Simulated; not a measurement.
Single-point calculation, with input and output: Ca2CoO3

The run: single-point calculation of Ca2CoO3 (C2/m, 6 atoms in the cell). Method and program: DFT PBE, scalar-relativistic, plane waves, PAW, no spin polarisation.

The structure derives from a Materials Project entry. It belongs to a series of runs on one base structure; here: no spin polarisation. Figures and captions count atoms from 1; the log counts them from 0 in places.

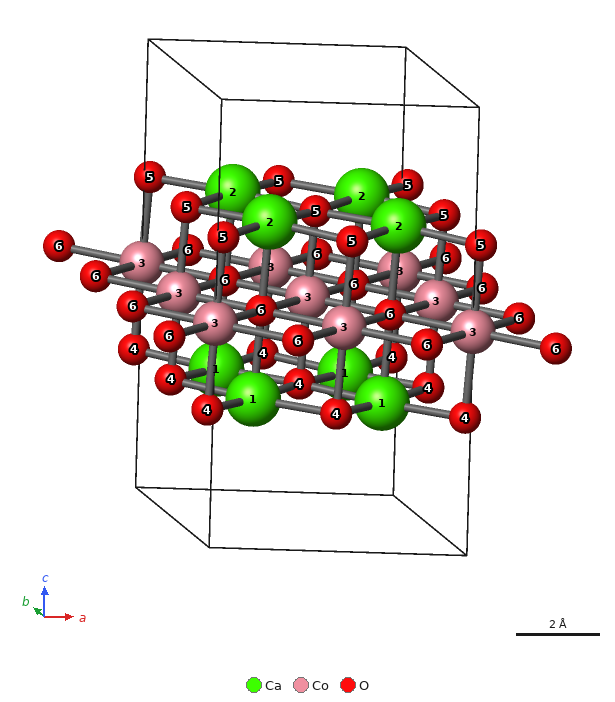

Fig. 1: The input geometry (ball-and-stick view of the 2 × 2 repeat of the cell, with the vacuum cut short, seen slightly off an axis; bonded neighbours outside the cell are drawn too; atoms are numbered from 1 in the order of the input). Near neighbours in the crystal (not all of them lie inside the picture): Ca has 5 O at 2.22 to 2.33 Å; Co has 6 O at 2.16 to 2.33 Å; O has 4 Ca at 2.32 to 2.33 Å and 1 Co at 2.16 Å; O has 2 Ca at 2.22 Å and 4 Co at 2.32 to 2.33 Å.

## The input
```yaml
crystal:
  lattice:
    - [2.327625, -2.31661, 0.0]
    - [2.327625, 2.31661, 0.0]
    - [-1.514609, 0.0, 10.981519]
  atoms:
    - { symbol: Ca, position: [0.437012, 0.437012, 0.79809] }
    - { symbol: Ca, position: [0.562988, 0.562988, 0.20191] }
    - { symbol: Co, position: [0.0, 0.0, 0.0] }
    - { symbol: O, position: [0.938499, 0.938499, 0.803533] }
    - { symbol: O, position: [0.061501, 0.061501, 0.196467] }
    - { symbol: O, position: [0.5, 0.5, 0.0] }
basis:
  ecutwfc: 420
kpoints:
  mp_grid: { grid: [12, 12, 4] }
hamiltonian:
  xc: pbe
scf:
  occupations: { method: gaussian, width: 0.02 }
output:
  forces: true
  stress: true
  eigenvalues: true
```

Run on 1 thread of Arm Neoverse V1, 24 GiB of memory available, shared host.

Launched with:
```bash
dft run input.yaml --threads 1 --pin off --max-ram 2560MiB --backend cpu --events-out ev --progress --plain --runs-dir out
```

## Output
```
Engine: dft, aarch64-unknown-linux-gnu
Pseudopotentials: kind: paw
Pseudopotential: Ca, paw, valence charge 10, recommended cutoff 420 eV (normal), Ca.paw
Pseudopotential: Co, paw, valence charge 17, recommended cutoff 420 eV (normal), Co.paw
Pseudopotential: O, paw, valence charge 6, recommended cutoff 420 eV (normal), O.paw
Functional definition: PBE
  parameter kappa = 0.804
  parameter beta = 0.06672455060314922
  exchange = pbe_x(kappa = kappa, mu = beta*pi^2/3)
  correlation = pbe_c(beta = beta)
Crystal: 6 atoms, lattice volume = 118.429 Å³
Basis set: ecut = 420 eV, 2341 PW (Γ), exchange–correlation on 48×48×150 points (8 copies of the dense FFT grid, shifted against one another)
Bands: 34, of which v1, the nominal top of the filled ones, is band 28 counted from 1 (27 counted from 0)
Symmetry: 4 space group operations
Space group: C2/m (ITA 12), of the structure as read, at distance tolerance 4.9e-5 Å
k-points: 164 of 576
Non-local potential: Ca, projectors of the file, l = 0: 3, l = 1: 2, l = 2: 2
Non-local potential: Co, projectors of the file, l = 0: 3, l = 1: 2, l = 2: 3, l = 3: 1
Non-local potential: O, projectors of the file, l = 0: 2, l = 1: 2, l = 2: 1
PAW form: soft (Blöchl's): semilocal exchange-correlation on the pseudo side does not see the compensation charge
PAW one-centre angular grid: Ca, 110 points (default); XC on 64 Gauss nodes
PAW one-centre angular grid: Co, 590 points (default); XC on 64 Gauss nodes
PAW one-centre angular grid: O, 110 points (default); XC on 64 Gauss nodes
Initial density: superposition of atomic densities (neutral atoms: chi_scale 0, normalization atom), corrected by the library's trained network
Initial wavefunctions: pseudopotential atomic-orbital guess
Functional: x = pbe(κ = 0.804, μ = 0.2195149727645171), c = pbe(β = 0.06672455060314922)
SCF iter   1: F=—  HF=-10465.962857 eV  |F-HF|=—  |Δ(HF+E_count)|=         —  Δρ=6.26e-3  dr2=2.51e-2  ethr=1.77e-3  ⟨swp⟩=8.1  Hψ=25826  notcnv=0  defer=4
preconditioner: auto → LDOS  [metal: Δε(μ)=0.005 eV  Ē_g=12.819 eV  σ=0.020 eV  W_gap=0.14  n_scr=28 (ndim 8)  ℏωp=22.4 eV  f_vac=0.353  D(μ)=2.92/eV (n_scr^D=18)  β→1.0]
SCF iter   2: F=—  HF=-10465.965827 eV  |F-HF|=—  |Δ(HF+E_count)|=   2.97e-3  Δρ=4.06e-3  dr2=1.40e-2  ethr=4.57e-5  ⟨swp⟩=3.0  Hψ=10629  notcnv=0  defer=254
SCF iter   3: F=—  HF=-10465.966369 eV  |F-HF|=—  |Δ(HF+E_count)|=   5.42e-4  Δρ=4.03e-3  dr2=1.61e-2  ethr=2.55e-5  ⟨swp⟩=2.1  Hψ=8689  notcnv=0  defer=254
SCF iter   4: F=—  HF=-10465.964232 eV  |F-HF|=—  |Δ(HF+E_count)|=   2.14e-3  Δρ=1.90e-3  dr2=2.53e-3  ethr=2.55e-5  ⟨swp⟩=2.0  Hψ=7836  notcnv=0  defer=254
SCF iter   5: F=—  HF=-10465.963851 eV  |F-HF|=—  |Δ(HF+E_count)|=   3.81e-4  Δρ=7.30e-4  dr2=5.23e-4  ethr=4.60e-6  ⟨swp⟩=2.1  Hψ=6880  notcnv=0  defer=254
SCF iter   6: F=—  HF=-10465.963980 eV  |F-HF|=—  |Δ(HF+E_count)|=   1.29e-4  Δρ=2.15e-4  dr2=4.15e-5  ethr=9.51e-7  ⟨swp⟩=2.5  Hψ=8083  notcnv=0  defer=254
SCF iter   7: F=—  HF=-10465.963983 eV  |F-HF|=—  |Δ(HF+E_count)|=   2.55e-6  Δρ=6.03e-5  dr2=4.19e-6  ethr=7.55e-8  ⟨swp⟩=2.0  Hψ=9956  notcnv=0  defer=253
SCF iter   8: F=—  HF=-10465.963988 eV  |F-HF|=—  |Δ(HF+E_count)|=   4.72e-6  Δρ=2.86e-5  dr2=7.94e-7  ethr=7.62e-9  ⟨swp⟩=2.0  Hψ=8119  notcnv=0  defer=253
SCF iter   9: F=-10465.963988 eV  HF=-10465.963988 eV  |F-HF|=3.12e-8  |Δ(HF+E_count)|=   3.00e-7  Δρ=5.67e-6  dr2=2.69e-8  ethr=1.82e-10  ⟨swp⟩=9.0  Hψ=27918  notcnv=0
SCF 1 converged in 9 iterations: F = -10465.963988 eV  dr2 = 2.69e-8
  greatest PAW one-centre occupation: 1.001 electrons in one spin orbital (limit 2), on the Co atom at site 2 (counted from 0), in its partial waves of l = 1
SCF converged after 9 iterations
Free energy (F): -10465.963988 eV
Harris-Foulkes:  -10465.963988 eV  (|F-HF|=3.12e-8)
Internal energy: -10465.963448 eV  (E = F + TS)
E sigma→0 (E₀):  -10465.963718 eV
Entropy (-TS):   -0.000540 eV (-0.090 meV/atom)
Fermi energy:    5.890383 eV
--- Per-component energies (eV) ---
  E_band       = -781.749752
  E_kinetic    = 1528.641116
  E_local      = -15349.417554  (includes V_loc(G=0)·N_el)
  E_nonlocal   = 736.467560
  E_hartree    = 6930.090690
  E_xc         = -653.670682
  E_vxc        = -828.328975  (∫ρ·V_xc dr)
  E_paw        = -3708.956119  (= ΣΔE_a)
  E_vpaw       = -729.316541  (= ΣTr[D̂ρ^β])
  E_aug_tail   = 0.007303  (compensation charges beyond the density's cutoff)
  E_ewald      = 50.874239
  E_smearing   = -0.000540  (= −TS)
  E_closure    = 0.000000  (closes the sum)
  Σ components = -10465.963988   (vs F -10465.963988, Δ=0.00e0)
--- Forces (eV/Å), atoms counted from 1 ---
  atom   1  Ca    -0.01554441     0.00000000     0.52578551
  atom   2  Ca     0.01554441     0.00000000    -0.52578551
  atom   3  Co     0.00000000     0.00000000     0.00000000
  atom   4  O     -0.01079076     0.00000000     0.39421595
  atom   5  O      0.01079076     0.00000000    -0.39421595
  atom   6  O      0.00000000     0.00000000     0.00000000
  max |Σ_I F_I| component: 5.55e-17 eV/Å
--- Stress (GPa, compression-positive) ---
       -3.369989       0.000000       0.146935
        0.000000      -2.938781       0.000000
        0.146935       0.000000      -5.507729
  P = ⅓ Tr σ = -3.9388 GPa (-39.388 kbar)
--- Band table (eV; the first three rows and the last of 164) ---
  k-point 0: bands = ["-88.4564", "-51.9485", "-51.6834", "-51.6754", "-33.4517", "-33.4497", "-15.0671", "-14.7218", "-14.3016", "-14.2997", "-14.2996", "-14.2977", "-11.7815", "-11.4604", "-11.3976", "1.8189", "1.9140", "2.8159", "2.8381", "3.0863", "3.6484", "3.6594", "4.0093", "4.0237", "4.6510", "5.4253", "5.5424", "5.5877", "5.5937", "6.0988", "8.3272", "8.9486", "9.0158", "9.2545"]
  k-point 1: bands = ["-88.4564", "-51.9485", "-51.6834", "-51.6754", "-33.4517", "-33.4497", "-15.0670", "-14.7218", "-14.3016", "-14.2997", "-14.2996", "-14.2977", "-11.7814", "-11.4604", "-11.3975", "1.8291", "1.9128", "2.8159", "2.8380", "3.0535", "3.6484", "3.6595", "4.0092", "4.0237", "4.6510", "5.4253", "5.5766", "5.5878", "5.5940", "6.2321", "7.8530", "8.9489", "9.0155", "9.6882"]
  k-point 2: bands = ["-88.4564", "-51.9485", "-51.6834", "-51.6754", "-33.4517", "-33.4497", "-15.0670", "-14.7218", "-14.3016", "-14.2997", "-14.2996", "-14.2977", "-11.7814", "-11.4605", "-11.3975", "1.8399", "1.9113", "2.8160", "2.8380", "3.0213", "3.6484", "3.6596", "4.0092", "4.0237", "4.6510", "5.4253", "5.5878", "5.5927", "5.6040", "6.4394", "7.4418", "8.9492", "9.0152", "10.0152"]
  k-point 163: bands = ["-88.4556", "-51.9475", "-51.6893", "-51.6813", "-33.3521", "-33.3504", "-14.9008", "-14.7062", "-14.7035", "-14.7033", "-14.7006", "-14.6116", "-11.4041", "-11.3762", "-11.3507", "1.3100", "1.3135", "2.2503", "2.8173", "2.9527", "2.9755", "3.1126", "3.4899", "3.5131", "5.2545", "5.2558", "5.6563", "5.8168", "6.1677", "9.8334", "9.8850", "9.9742", "10.0927", "11.4952"]
```

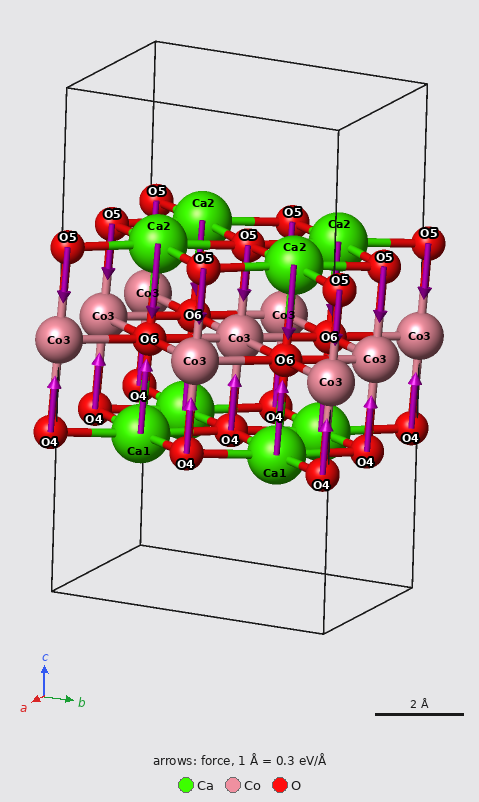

Fig. 2: Forces on the atoms as pink arrows (ball-and-stick view of the 2 × 2 repeat of the cell, with the vacuum cut short, seen slightly off an axis; atoms are numbered from 1 in the order of the input). The largest act on Ca1, Ca2 (0.53 eV/Å); O4, O5 (0.39 eV/Å). The geometry is not a stationary point of this energy.

## Results in brief

```csv
quantity,value
outcome,converged
space group (tolerance 0.01 Å),C2/m (12)
electrons treated,55
free energy,−10465.9640 eV
Fermi energy,5.890 eV
gap on the k-point mesh,none (metallic)
pressure,−3.94 GPa
largest force (length of the vector),0.526 eV/Å
wall time,41 s
peak memory,0.68 GiB
```

## Notes

The run has no spin polarisation, so a magnetic state may lie lower.
